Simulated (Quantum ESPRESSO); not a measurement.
# Bands by layer and vacuum level of the (110) face of CsCl-type AlCo (8-atom slab), part 5 of 5

Aim: the bands that angle-resolved photoemission would see on the (110) face of CsCl-type AlCo (8-atom slab), and the vacuum level.

Quantum ESPRESSO 7.5; DFT, PBEsol, plane waves, ultrasoft GBRV pseudopotentials, scalar-relativistic.

So far. Step 5 (Projected DOS and spectra): At the Fermi level the DOS is 5.31 states/eV a cell, and on the broadened curves Co 3d holds 75 % of the total there.

**6. Bands by layer (continued)**

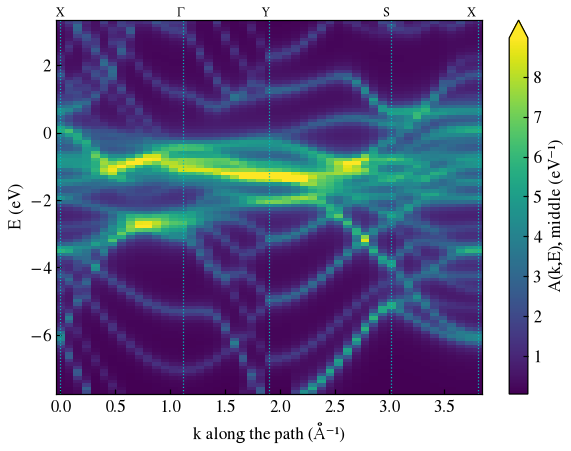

A(k,E), middle over k along the path and E. Zero: Fermi level.

Peaks of A(k,E) at the labelled points: for each region the eleven nearest the zero at most, each over 6 % of that point's highest, and the highest may be left out; weight and spread sum the levels within three half widths or 0.3 eV, so near peaks share levels. Peaks of the spectral function, the first 40 of 115 rows:

```
point  weight on  E (eV)  A (1/eV)  weight near the peak  rms spread of levels (eV)
    X      total   -3.48     12.93                     6                      0.034
    X      total    -2.8     5.699                     2                          0
    X      total   -1.92     17.45                    10                      0.184
    X      total   -1.46     11.21                     6                      0.196
    X      total   -0.68     12.86                    10                      0.245
    X      total   -0.24     8.636                    12                       0.33
    X      total    0.08     13.61                     8                      0.154
    X      total    0.78     8.152                     6                       0.18
    X      total    1.02     6.812                     6                       0.18
    X      total    1.72     5.315                     2                          0
    X      total    2.22     5.026                     2                          0
    X        top   -3.48     3.457                 1.595                      0.036
    X        top    -2.8     1.922                 0.691                          0
    X        top   -1.92     6.577                 3.547                      0.152
    X        top   -1.46     3.385                 2.139                      0.209
    X        top   -0.66     4.297                 3.012                      0.229
    X        top   -0.24     2.752                 3.905                      0.335
    X        top    0.08      3.91                 2.403                      0.161
    X        top    0.82     2.574                 1.774                       0.15
    X        top    1.04     2.561                 1.774                       0.15
    X        top    1.72     1.484                 0.516                          0
    X        top    2.22     2.031                 0.849                          0
    X     middle   -4.24     2.462                 1.439                      0.201
    X     middle   -3.48     6.016                 2.811                       0.03
    X     middle    -2.8     1.855                 0.617                          0
    X     middle   -1.94       4.4                 1.803                      0.016
    X     middle   -1.46     4.444                 1.722                      0.061
    X     middle   -0.82     4.819                 3.322                      0.147
    X     middle    0.08     5.789                 3.193                      0.143
    X     middle    0.62     4.639                 2.453                       0.15
    X     middle    1.72     2.347                 0.967                          0
    X     middle     2.2      0.97                 0.301                          0
    Γ      total   -7.04     4.344                     2                          0
    Γ      total    -5.3     4.429                     2                          0
    Γ      total   -2.44     14.48                    12                      0.209
    Γ      total   -1.32     13.66                    10                      0.175
    Γ      total   -1.06     15.94                    14                      0.226
    Γ      total    -0.8     19.71                    20                       0.25
    Γ      total   -0.44     28.84                    20                      0.184
    Γ      total    1.16     4.762                     2                          0
```

States with weight above 0.08 nearest the zero at Y of the zone, within the window kept, -7.9 to 3.4 eV (levels that the program groups as degenerate share a row):

```
E (eV)  weight, total  weight, top  weight, middle  spin
 -1.13           2.00         0.92            0.16  down
 -1.13           2.00         0.92            0.16    up
 -0.90           2.00         0.64            0.73  down
 -0.90           2.00         0.64            0.73    up
 -0.46           2.00         0.74            0.53  down
 -0.45           2.00         0.74            0.53    up
 -0.27           2.00         0.67            0.66  down
 -0.27           2.00         0.67            0.66    up
 -0.11           2.00         0.85            0.29  down
 -0.11           2.00         0.85            0.29    up
```

States with weight above 0.08 nearest the zero at S of the zone, within the window kept, -7.9 to 3.4 eV (levels that the program groups as degenerate share a row):

```
E (eV)  weight, total  weight, top  weight, middle  spin
 -0.77           2.00         0.85            0.30    up
 -0.77           2.00         0.85            0.29  down
 -0.76           2.00         0.69            0.61  down
 -0.76           2.00         0.70            0.61    up
 -0.23           2.00         0.64            0.73  down
 -0.23           2.00         0.64            0.73    up
  0.23           2.00         0.62            0.76    up
  0.23           2.00         0.62            0.76  down
  0.61           2.00         0.43            1.14  down
  0.61           2.00         0.43            1.14    up
```

**7. Results**

```yaml
work_function: 4.96 eV
co_3d_centre_of_the_filled_part_above_minus_10_ev_from_the_plotted_curve_layer_1: -1.38 eV
co_3d_centre_of_the_filled_part_above_minus_10_ev_from_the_plotted_curve_layer_3: -1.72 eV
```

What this shows: The Fermi level of the (110) face of CsCl-type AlCo (8-atom slab) lies 4.96 eV below the vacuum. Only the strongest levels a point were stored, too few to count surface states. At 21.2 eV the valence spectrum has its highest listed peak within 10.8 eV at 0.9 eV (Co 3d). At 1486.7 eV the valence spectrum has its highest listed peak within 11.9 eV at 0.9 eV (Co 3d). The shell named is the one with most of the intensity, cross sections included, not always the one with most states there. In the main run, from 1486.7 eV towards hard X-rays the Co 4s share grows by 26 points, as its cross section falls more slowly with photon energy than those of the shells it gains on. The structure comes from a computed Materials Project entry, not from a measurement. Small or evenly spaced maxima in the DOS and spectra can be ripples of the k-mesh or the slab's few quantum-well levels. The slab's own atoms span 6.2 Å, so bulk bands appear as a few quantum-well levels, and states of the two faces can mix.

Measured cost of this study's runs, whether or not they are used above (AlCo, 8 atoms, cutoff 544.2 eV), on shared hosts:

| program | run | level | k-mesh | hardware | wall time |
| --- | --- | --- | --- | --- | --- |
| Quantum ESPRESSO's pw.x | relaxation of atoms | PBEsol, spin-polarised | 10×8×1 | 4 MPI ranks of Arm Neoverse V1 | 28 min |
| Quantum ESPRESSO's pw.x | SCF | PBEsol, spin-polarised | 14×10×1 | 4 MPI ranks of Arm Neoverse V1 | 7.4 min |
| Quantum ESPRESSO's pp.x and average.x | post-processing | PBEsol | 14×10×1 | 1 thread of Arm Neoverse V1 | 2 s |
| Quantum ESPRESSO's projwfc.x | projections | PBEsol | 14×10×1 | 4 MPI ranks of Arm Neoverse V1 | 4.8 s |
| Quantum ESPRESSO's pw.x | bands at fixed density | PBEsol, spin-polarised | – | 4 MPI ranks of Arm Neoverse V1 | 1.9 min |

Each time is that of one step. Some steps read the files of earlier runs, which need not all be listed here.

[Logs are printed without paths, hosts, clocks, repeated set-up lines and the standing remarks that a program may print on its own settings, such as how far it seeks lower states.]

[Hosts, paths, dates, database ids (printed as entryN), source tags and the programs' standing remarks are cut or masked in the printed files.]

[Maps of the electrostatic potential energy from the unnamed code leave out the sawtooth potential of an applied field or a dipole correction, so their vacuum need not be flat; work functions include it.]
